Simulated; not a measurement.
# Relaxation around Se on the F site in MgF₂

Se on the F site in MgF₂, a crystal with space group P4₂/mnm: charge state +1, in a supercell of 72 atoms. The atoms were relaxed with PBEsol.

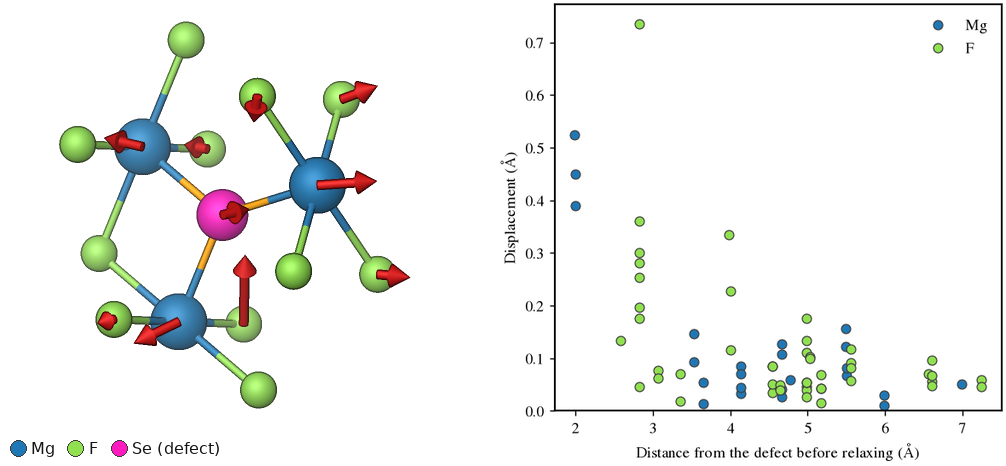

Left: the surroundings of the defect before relaxing, with arrows 2 times as long as the displacements. Right: how far each other atom moves.

The nearest neighbours of the Se atom are three Mg. Their distance from it grows from 2.00 to 2.42 Å on average. They don't all do so alike: afterwards they lie between 2.38 and 2.45 Å away. One F from farther out comes as near as that, 1.98 Å away. Se itself leaves the site's centre by 0.30 Å. The largest displacement of another atom is 0.74 Å; beyond 4.6 Å, half the shortest distance between a defect and its periodic image, no atom moves by more than 0.18 Å.

The run (relaxation of atoms, PBEsol, Mg24SeF47, 72 atoms, charge +1, k-mesh 1×1×1, cutoff 420 eV) took 5.4 min on 4 threads of Arm Neoverse V1, shared host.
